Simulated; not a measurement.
# ZnS (Wurtzite-2H, P6_3mc) under uniaxial strain along c, part 3 of 3

Wanted: the shifts of the zone-centre modes of ZnS (Wurtzite-2H, P6_3mc) with strain.

DFT LDA, scalar-relativistic, plane waves, PAW; PAW set soft_1.

So far, highest optical mode at the zone centre (no LO-TO term) (cm⁻¹): step 4 (zone-centre response at rest) 349.

The database entry behind the starting cell differs from later determinations by our own check (about 0.4 % short), so it need not match the best structure at ambient conditions.

## 6. Modes of this member: uniaxial strain of +4 % along c

The zone-centre modes follow for uniaxial strain of +4 % along c, with the response to a field.

input.yaml reads:

```yaml
crystal:
  lattice:
    - [3.7035982802, 0.0, 0.0]
    - [-1.8517991401, 3.207410196, 0.0]
    - [0.0, 0.0, 6.388558849]
  atoms:
    - { symbol: S, position: [0.3333333355, 0.6666666645, 0.375468052] }
    - { symbol: S, position: [0.6666666645, 0.3333333355, 0.875468052] }
    - { symbol: Zn, position: [0.3333333316, 0.6666666684, 0.009531948] }
    - { symbol: Zn, position: [0.6666666684, 0.3333333316, 0.509531948] }
kpoints:
  mp_grid: { grid: [12, 12, 8] }
hamiltonian:
  xc: lda
  pseudopotentials: { kind: paw, paw: { folder: soft_1 }, xc_functional: pbe }
scf:
  occupations: { method: fixed }
output:
  eigenvalues: true
phonons:
  method: dfpt
  dielectric: true
  rigid_motions: translations
```

The run is started by

```
$ dft run input.yaml --threads 4 --pin off --max-ram 16384MiB --backend cpu --events-out ev --progress --plain --runs-dir out
```

Numbers of over 12 decimals in the logs are rounded to 6 here.

Output:

```text
[...]
Crystal: 4 atoms, lattice volume = 75.889 Å³
Basis set: ecut = 420 eV, 1485 PW (Γ), exchange–correlation on 50×50×96 points (8 copies of the dense FFT grid, shifted against one another)
Bands: 22, of which v1, the nominal top of the filled ones, is band 18 counted from 1 (17 counted from 0)
Symmetry: 12 space group operations
k-points: 320 of 1152 (irreducible under 2 space group operations, time reversal used)
[...]
SCF iter   1: F=—  HF=-8235.033259 eV  |F-HF|=—  |Δ(HF+E_count)|=         —  Δρ=3.82e-2  dr2=6.84e-1  ethr=3.10e-3  ⟨swp⟩=5.0  Hψ=34773  notcnv=0  defer=601
[...]
SCF iter  11: F=-8234.822082 eV  HF=-8234.822082 eV  |F-HF|=3.64e-12  |Δ(HF+E_count)|=  5.46e-12  Δρ=6.43e-8  dr2=2.82e-12  ethr=1.00e-12  ⟨swp⟩=9.1  Hψ=48821  notcnv=0
SCF 1 converged in 11 iterations: F = -8234.822082 eV  dr2 = 2.82e-12
[...]
Bands: 19, of which v1, the nominal top of the filled ones, is band 18 counted from 1 (17 counted from 0)
k-points: 168 of 1152 (irreducible under 4 space group operations, time reversal used)
[...]
Eigensolver: Dense (168 Hₖ)
SCF iter   1: F=—  HF=-8234.819158 eV  |F-HF|=—  |Δ(HF+E_count)|=         —  Δρ=1.45e-4  dr2=3.18e-6  ethr=1.00e-1
[...]
SCF iter   4: F=-8234.819158 eV  HF=-8234.819158 eV  |F-HF|=3.09e-8  |Δ(HF+E_count)|=   4.79e-7  Δρ=7.51e-6  dr2=1.00e-8  ethr=2.80e-10
SCF 1 converged in 4 iterations: F = -8234.819158 eV  dr2 = 1.00e-8
[...]
SCF converged after 11 iterations
Free energy (F): -8234.822082 eV
[...]
Internal energy: -8234.822082 eV  (E = F + TS)
E sigma→0 (E₀):  -8234.822082 eV
Fermi energy:    6.124472 eV
[...]
--- Band table (eV; the first three rows and the last of 320) ---
  k-point 0: bands = [... 14 lower, 5.2647, 5.7423, 6.1245, 6.1245, 8.0086, 9.4357, 11.9989, 12.3968]
  k-point 1: bands = [... 14 lower, 5.2946, 5.3467, 6.0882, 6.0882, 8.3730, 9.4646, 11.9325, 12.4229]
  k-point 2: bands = [... 14 lower, 5.3805, 5.3805, 5.9868, 5.9868, 9.0446, 9.5459, 11.8327, 12.5060]
  k-point 319: bands = [... 14 lower, 3.3606, 3.3606, 4.2674, 4.2674, 10.1035, 10.1035, 12.2050, 12.2050]
[...]
ASR residual: 5.537e-5 → 0.000e0 eV/Å²; symmetrization residual: 6.212e-6 eV/Å²
  ASR residual per site (eV/Å²): 5.54e-5 5.54e-5 2.76e-5 2.76e-5
[...]
ε∞ (high-frequency dielectric tensor):
        6.028669    -0.000000    -0.000000
        0.000000     6.028669     0.000000
       -0.000000     0.000000     6.429778
  ε⁰ (static dielectric tensor: ions relaxed, cell fixed):
        8.511300    -0.000000    -0.000000
       -0.000000     8.511300    -0.000000
       -0.000000    -0.000000     9.870669
  ε⁰ − ε∞ (ionic part):
        2.482631    -0.000000    -0.000000
       -0.000000     2.482631    -0.000000
       -0.000000    -0.000000     3.440892
[...]
Born effective charges Z* (e; rows j = field, columns β = displacement):
    site 0:
        -1.83154   -0.00000    0.00000
         0.00000   -1.83154    0.00000
        -0.00000    0.00000   -2.04323
    site 1:
        -1.83154   -0.00000   -0.00000
         0.00000   -1.83154   -0.00000
         0.00000   -0.00000   -2.04323
    site 2:
         1.83154    0.00000    0.00000
        -0.00000    1.83154   -0.00000
        -0.00000    0.00000    2.04323
    site 3:
         1.83154    0.00000    0.00000
         0.00000    1.83154   -0.00000
        -0.00000   -0.00000    2.04323
  Z* charge neutrality: 5.966e-4 e pre-enforcement
[...]
optical modes at Γ without the LO–TO term, one row a degenerate level:
      ω (cm⁻¹)  modes    IR ((D/Å)²/amu)
         75.44      2             0.0000
        198.03      1             0.0000
        270.45      1             8.9548
        285.40      2            14.3908
        287.17      2             0.0000
        326.24      1             0.0000
  optical modes at Γ + LO–TO along q̂ = [1.0000, 0.0000, 0.0000]:
      ω (cm⁻¹)  modes    IR ((D/Å)²/amu)
         75.44      2             0.0000
        198.03      1             0.0000
        270.45      1             8.9548
        285.40      1             7.1954
        287.17      2             0.0000
        326.24      1             0.0000
        339.12      1             7.1954
  optical modes at Γ + LO–TO along q̂ = [0.0000, 1.0000, 0.0000]:
      ω (cm⁻¹)  modes    IR ((D/Å)²/amu)
         75.44      2             0.0000
        198.03      1             0.0000
        270.45      1             8.9548
        285.40      1             7.1954
        287.17      2             0.0000
        326.24      1             0.0000
        339.12      1             7.1954
  optical modes at Γ + LO–TO along q̂ = [0.0000, 0.0000, 1.0000]:
      ω (cm⁻¹)  modes    IR ((D/Å)²/amu)
         75.44      2             0.0000
        198.03      1             0.0000
        285.40      2            14.3908
        287.17      2             0.0000
        326.24      1             0.0000
        335.09      1             8.9548
```

Run time: 2.9 min. Hardware: 4 threads of Arm Neoverse V2, shared host; peak memory 2.4 GiB; 11 min of CPU time.

This step gave:

```yaml
sum_rule_residual_before_enforcement: 5.54e-5 eV/Å²
miss_of_the_charge_sum_rule: 5.97e-4 e
estimated_error_of_the_dielectric_tensor: 0.01785
estimated_error_of_the_born_charges: 0.01334 e
highest_optical_mode_at_the_zone_centre_no_lo_to_term: 326.2 cm⁻¹
lowest_optical_zone_centre_mode: 75.44 cm⁻¹
mean_high_frequency_dielectric_constant: 6.162
largest_born_charge_third_of_the_trace: -1.902 e
mean_static_dielectric_constant: 8.964
top_of_the_zone_centre_spectrum_with_the_field: 339.1 cm⁻¹
```

Without the LO-TO term. Patterns of degenerate modes are one choice out of their space. The modes at Γ (shares of kinetic energy by element, %):

| mode | frequency (cm⁻¹) | symmetry | S % | Zn % |
| --- | --- | --- | --- | --- |
| 1 | 0.0 | acoustic | 33 | 67 |
| 2 | 0.0 | acoustic | 33 | 67 |
| 3 | 0.0 | acoustic | 33 | 67 |
| 4 | 75.4 | E2 | 25 | 75 |
| 5 | 75.4 | E2 | 25 | 75 |
| 6 | 198.0 | B1 | 1 | 99 |
| 7 | 270.4 | A1 | 67 | 33 |
| 8 | 285.4 | E1 | 67 | 33 |
| 9 | 285.4 | E1 | 67 | 33 |
| 10 | 287.2 | E2 | 75 | 25 |
| 11 | 287.2 | E2 | 75 | 25 |
| 12 | 326.2 | B1 | 99 | 1 |

Transverse modes. Infrared lines, with heights relative to the strongest:

| position (cm⁻¹) | label | relative intensity |
| --- | --- | --- |
| 75 | E2 | 0.0 |
| 198 | B1 | 0.0 |
| 270 | A1 | 62 |
| 285 | E1 | 100 |
| 287 | E2 | 0.0 |
| 326 | B1 | 0.0 |

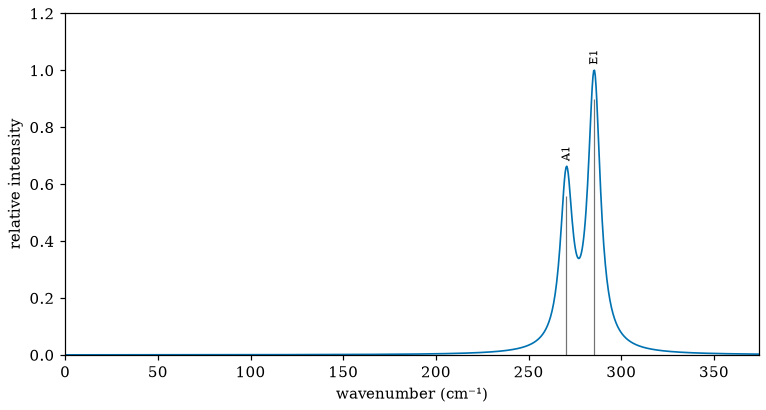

The infrared spectrum, broadened with Lorentzians of width 8 cm⁻¹; bars mark the lines.

Without the LO-TO term the lowest optical mode is real, 75.4 cm⁻¹, and the highest lies at 326.2 cm⁻¹.

For the highest optical mode at the zone centre (no LO-TO term), step 4 gave 349 cm⁻¹; this run, with strain 4 %, gives 326 cm⁻¹ (-6 %).

## 7. Relaxation of a member: uniaxial strain of -4 % along c

The cell takes a uniaxial strain of -4 % along c. The strained length and the angles are held, while the rest of the cell and the atoms relax.

input.yaml, the sections that differ from step 6:

```yaml
crystal:
  lattice:
    - [3.7679465919, 0.0, 0.0]
    - [-1.8839732959, 3.2631374687, 0.0]
    - [0.0, 0.0, 5.897131245]
  atoms:
    - { symbol: S, position: [0.3333333249, 0.6666666751, 0.3833307414] }
    - { symbol: S, position: [0.6666666751, 0.3333333249, 0.8833307414] }
    - { symbol: Zn, position: [0.333333342, 0.666666658, 0.0016692586] }
    - { symbol: Zn, position: [0.666666658, 0.333333342, 0.5016692586] }
output:
  forces: true
  stress: true
  eigenvalues: true
relax:
  adjacent_minimum: "off"
  f_tol: 0.001
  max_steps: 60
  cell: { stress_tol: 0.01, fix: [c, angles] }
# kpoints, hamiltonian, scf: as in step 6
# phonons: removed
```

Output:

```text
[...]
Crystal: 4 atoms, lattice volume = 72.507 Å³
Basis set: ecut = 420 eV, 1411 PW (Γ)
Bands: 22, of which v1, the nominal top of the filled ones, is band 18 counted from 1 (17 counted from 0)
Symmetry: 4 space group operations
k-points: 215 of 1152 (time reversal used)
[...]
--- Relaxed structure (4 steps of the walk, 4 accepted, 1 SCFs on fresh bases) ---
[...]
cell:  # Å, volume = 72.9170 Å³
    - [3.778580, -2.894890291770932e-11, 0]
    - [-1.889290, 3.272346, 0]
    - [0, 0, 5.897131245]
  atoms:
    - { symbol: S, position: [0.333333, 0.666667, 0.384826] }
    - { symbol: S, position: [0.666667, 0.333333, 0.884826] }
    - { symbol: Zn, position: [0.333333, 0.666667, 0.000174435] }
    - { symbol: Zn, position: [0.666667, 0.333333, 0.500174] }
[key lines of the parts left out:]
SCF converged after 7 iterations
Free energy (F): -8234.820496 eV
Fermi energy:    6.631607 eV
P = ⅓ Tr σ = 1.8338 GPa (18.338 kbar)
```

Wall time 46 s (4 threads); peak memory 0.64 GiB.

The steps of the relaxation:

| step | energy less that of the first step (eV) | largest force component (eV/Å) | pressure (GPa) | volume (Å³) |
| --- | --- | --- | --- | --- |
| 1 | 0.0000 | 0.1078 | 2.42 | 72.51 |
| 2 | -0.0014 | 0.0717 | 2.10 | 72.74 |
| 3 | -0.0022 | 0.0011 | 1.85 | 72.90 |
| 4 | -0.0022 | 0.0004 | 1.83 | 72.92 |
| 5* | -0.0023 | 0.0004 | 1.83 | 72.92 |

Relaxation steps marked * repeat the geometry before them on a plane-wave basis chosen anew for their cell, so energy and pressure can jump there.

| conventional cell, symmetrised | before | after | change |
| --- | --- | --- | --- |
| a (Å) | 3.768 | 3.779 | +0.3 % |
| b (Å) | 3.768 | 3.779 | +0.3 % |
| c (Å) | 5.897 | 5.897 | -0.0 % |
| volume (Å³/atom) | 18.13 | 18.23 | +0.6 % |

Numbers from this step:

| Item | Value |
| --- | --- |
| pressure | 1.834 GPa |
| gap on the k-mesh | 2.257 eV |
| volume per atom | 18.23 Å³ |

The largest force component left is 0.36 meV/Å.

## 8. Zone-centre modes of the member: uniaxial strain of -4 % along c

The zone-centre modes follow for uniaxial strain of -4 % along c, with the response to a field.

input.yaml, the sections that differ from step 7:

```yaml
crystal:
  lattice:
    - [3.7785796008, 0.0, 0.0]
    - [-1.8892898004, 3.2723459246, 0.0]
    - [0.0, 0.0, 5.897131245]
  atoms:
    - { symbol: S, position: [0.3333333193, 0.6666666807, 0.3848255654] }
    - { symbol: S, position: [0.6666666807, 0.3333333193, 0.8848255654] }
    - { symbol: Zn, position: [0.3333333471, 0.6666666529, 0.0001744346] }
    - { symbol: Zn, position: [0.6666666529, 0.3333333471, 0.5001744346] }
output:
  eigenvalues: true
phonons:
  method: dfpt
  dielectric: true
  rigid_motions: translations
# kpoints, hamiltonian, scf: as in step 7
# relax: removed
```

Output:

```text
[...]
Crystal: 4 atoms, lattice volume = 72.917 Å³
Basis set: ecut = 420 eV, 1423 PW (Γ), exchange–correlation on 54×54×80 points (8 copies of the dense FFT grid, shifted against one another)
Bands: 22, of which v1, the nominal top of the filled ones, is band 18 counted from 1 (17 counted from 0)
Symmetry: 12 space group operations
k-points: 320 of 1152 (irreducible under 2 space group operations, time reversal used)
[...]
optical modes at Γ + LO–TO along q̂ = [1.0000, 0.0000, 0.0000]:
      ω (cm⁻¹)  modes    IR ((D/Å)²/amu)
[...]
optical modes at Γ + LO–TO along q̂ = [0.0000, 1.0000, 0.0000]:
      ω (cm⁻¹)  modes    IR ((D/Å)²/amu)
[...]
optical modes at Γ + LO–TO along q̂ = [0.0000, 0.0000, 1.0000]:
      ω (cm⁻¹)  modes    IR ((D/Å)²/amu)
[...]
300.67      2            14.6140
        310.34      2             0.0000
        355.20      1             7.5916
        367.87      1             0.0000
[key lines of the parts left out:]
SCF converged after 10 iterations
Free energy (F): -8234.820498 eV
Fermi energy:    6.631604 eV
```

Run time: 2.4 min. Hardware: 4 threads; peak memory 2.3 GiB; 9.4 min of CPU time.

Numbers from this step:

| Item | Value |
| --- | --- |
| sum-rule residual before enforcement | 1.85e-4 eV/Å² |
| miss of the charge sum rule | 5.13e-4 e |
| estimated error of the dielectric tensor | 0.01885 |
| highest optical mode at the zone centre (no LO-TO term) | 367.9 cm⁻¹ |
| lowest optical zone-centre mode | 64.89 cm⁻¹ |
| mean high-frequency dielectric constant | 6.123 |
| largest Born charge (third of the trace) | -1.858 e |
| mean static dielectric constant | 8.526 |
| top of the zone-centre spectrum with the field | 367.9 cm⁻¹ |

Without the LO-TO term. Patterns of degenerate modes are one choice out of their space. The modes at Γ (shares of kinetic energy by element, %):

| mode | frequency (cm⁻¹) | symmetry | S % | Zn % |
| --- | --- | --- | --- | --- |
| 1 | 0.0 | acoustic | 33 | 67 |
| 2 | 0.0 | acoustic | 33 | 67 |
| 3 | 0.0 | acoustic | 33 | 67 |
| 4 | 64.9 | E2 | 27 | 73 |
| 5 | 64.9 | E2 | 27 | 73 |
| 6 | 193.9 | B1 | 7 | 93 |
| 7 | 299.3 | A1 | 67 | 33 |
| 8 | 300.7 | E1 | 67 | 33 |
| 9 | 300.7 | E1 | 67 | 33 |
| 10 | 310.3 | E2 | 73 | 27 |
| 11 | 310.3 | E2 | 73 | 27 |
| 12 | 367.9 | B1 | 93 | 7 |

Transverse modes. Infrared lines, with heights relative to the strongest:

| position (cm⁻¹) | relative intensity |
| --- | --- |
| 65 | 0.0 |
| 194 | 0.0 |
| 299 | 52 |
| 301 | 100 |
| 310 | 0.0 |
| 368 | 0.0 |

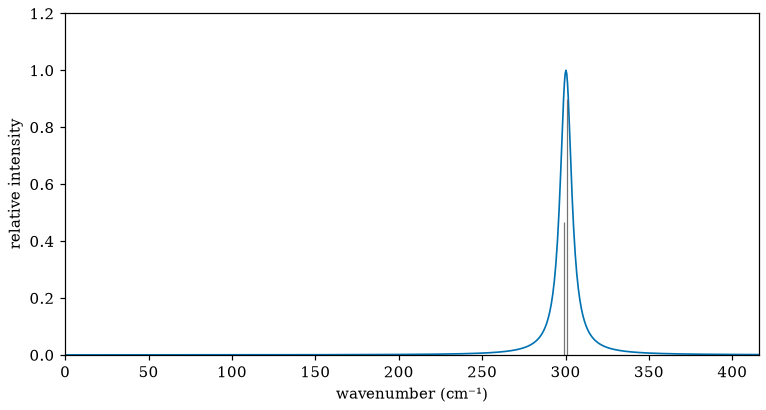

The infrared spectrum, broadened with Lorentzians of width 8 cm⁻¹; bars mark the lines.

Without the LO-TO term the lowest optical mode is real, 64.9 cm⁻¹, and the highest lies at 367.9 cm⁻¹.

For the highest optical mode at the zone centre (no LO-TO term), step 4 gave 349 cm⁻¹; this run, with strain -4 %, gives 368 cm⁻¹ (+5 %).

## 9. All members side by side

The members are set side by side, also those not shown above.

Stress is positive in compression; energies are extrapolated to zero smearing, and E0 is that at rest; the axis is the direction of the strain; the edges not held and the atoms are relaxed in each cell. State of the crystal along the series:

| strain (%) | stress along the axis (GPa) | free strain along a (%) | free strain along b (%) | E - E0 (meV/atom) | gap on mesh (eV) | ε∞ along the axis | ε∞ across the axis, mean | ε0 along the axis | ε0 across the axis, mean | largest Born charge in size, a third of the trace (e) | top mode with the field, highest of q along x, y and z (cm⁻¹) |
| --- | --- | --- | --- | --- | --- | --- | --- | --- | --- | --- | --- |
| -4 | 5.498 | 1.081 | 1.081 | 13.01 | 2.257 | 6.071 | 6.149 | 8.55 | 8.514 | 1.858 | 367.9 |
| -3 | 4.142 | 0.7969 | 0.7969 | 7.302 | 2.268 | 6.088 | 6.122 | 8.605 | 8.488 | 1.857 | 363.6 |
| -2 | 2.769 | 0.5213 | 0.5213 | 3.238 | 2.278 | 6.115 | 6.097 | 8.692 | 8.471 | 1.859 | 359 |
| -1 | 1.387 | 0.2539 | 0.2539 | 0.8087 | 2.246 | 6.149 | 6.077 | 8.81 | 8.46 | 1.863 | 354.1 |
| 0 | -9.77e-4 | 0 | 0 | 0 | 2.186 | 6.192 | 6.059 | 8.957 | 8.458 | 1.868 | 348.9 |
| 1 | -1.385 | -0.2466 | -0.2466 | 0.8029 | 2.119 | 6.241 | 6.046 | 9.135 | 8.462 | 1.875 | 345.3 |
| 2 | -2.761 | -0.4844 | -0.4844 | 3.19 | 2.047 | 6.298 | 6.036 | 9.346 | 8.473 | 1.883 | 342.9 |
| 3 | -4.123 | -0.71 | -0.71 | 7.135 | 1.968 | 6.36 | 6.03 | 9.589 | 8.489 | 1.892 | 341 |
| 4 | -5.464 | -0.9245 | -0.9245 | 12.61 | 1.884 | 6.43 | 6.029 | 9.871 | 8.511 | 1.902 | 339.1 |

Without the LO-TO term; optical modes are counted from below at rest and tracked from member to member by their patterns, and modes that stay within 0.3 cm⁻¹ of each other stand once; labels, where given, are those at rest; the edges not held and the atoms are relaxed in each cell. Optical modes along the series:

| strain (%) | optical mode 1 E2 (cm⁻¹) | optical mode 2 B1 (cm⁻¹) | optical mode 3 A1 (cm⁻¹) | optical mode 4 E1 (cm⁻¹) | optical mode 5 E2 (cm⁻¹) | optical mode 6 B1 (cm⁻¹) |
| --- | --- | --- | --- | --- | --- | --- |
| -4 | 64.89 | 193.9 | 299.3 | 300.7 | 310.3 | 367.9 |
| -3 | 66.34 | 196 | 297.8 | 299 | 307.7 | 363.6 |
| -2 | 67.79 | 197.8 | 295.6 | 297.3 | 305 | 359 |
| -1 | 69.2 | 199 | 292.8 | 295.4 | 302.1 | 354.1 |
| 0 | 70.57 | 199.8 | 289.4 | 293.5 | 299.1 | 348.9 |
| 1 | 71.88 | 200.1 | 285.4 | 291.4 | 296.1 | 343.5 |
| 2 | 73.14 | 200 | 281 | 289.4 | 293.1 | 337.8 |
| 3 | 74.33 | 199.3 | 276 | 287.4 | 290.1 | 332.1 |
| 4 | 75.44 | 198 | 270.4 | 285.4 | 287.2 | 326.2 |

Value and slope at zero strain of a cubic (a lower polynomial where under five rows exist) through the rows within 2 % of rest. Slopes at rest:

| mode | frequency (cm⁻¹) | shift per percent of strain (cm⁻¹) | shift per GPa of compressive stress (cm⁻¹) |
| --- | --- | --- | --- |
| optical mode 1 E2 | 70.6 | 1.34 | -0.97 |
| optical mode 2 B1 | 199.8 | 0.56 | -0.41 |
| optical mode 3 A1 | 289.4 | -3.66 | 2.64 |
| optical mode 4 E1 | 293.5 | -2.01 | 1.45 |
| optical mode 5 E2 | 299.1 | -3 | 2.16 |
| optical mode 6 B1 | 348.9 | -5.32 | 3.84 |

## 10. Outcome

```
members                                                          : 9
highest optical mode at the zone centre (no LO-TO term), at rest : 348.9 cm⁻¹
Young’s modulus along c                                          : 139 GPa
optical mode 3 A1, shift per percent                             : -3.66 cm⁻¹
optical mode 4 E1, shift per percent                             : -2.01 cm⁻¹
optical mode 5 E2, shift per percent                             : -3.00 cm⁻¹
optical mode 6 B1, shift per percent                             : -5.32 cm⁻¹
```

The stress changes by 1.39 GPa for each percent, a Young’s modulus of 139 GPa along c. For each percent the free edge responds with -0.25 %. Within 2 % of rest optical mode 2 B1 bends away from a straight line, so a single slope holds only near rest. The fastest shift in the table of slopes is -5.3 cm⁻¹ for each percent (optical mode 6 B1), or 3.8 cm⁻¹ for each GPa of compressive stress. For small strain, the measured shift of a line that Raman or infrared light can see, divided by its slope, estimates the stress, if the state of stress is of this kind. For infrared-active modes these slopes hold for the transverse lines; longitudinal ones carry the field and shift otherwise. These are harmonic frequencies at zero temperature: anharmonic shifts, linewidths and thermal expansion are left out. The PAW files were made for PBE; the program adapts parts of them to the functional of the run, but their partial waves stay those of PBE, an approximation that was not tested in this session. Only the zone centre was solved, so an instability at another wavevector cannot show here.

[Logs are printed without paths, hosts, clocks, repeated set-up lines and the standing remarks that a program may print on its own settings, such as how far it seeks lower states.]

[Hosts, paths, dates, database ids (printed as entryN), source tags and the programs' standing remarks are cut or masked in the printed files.]
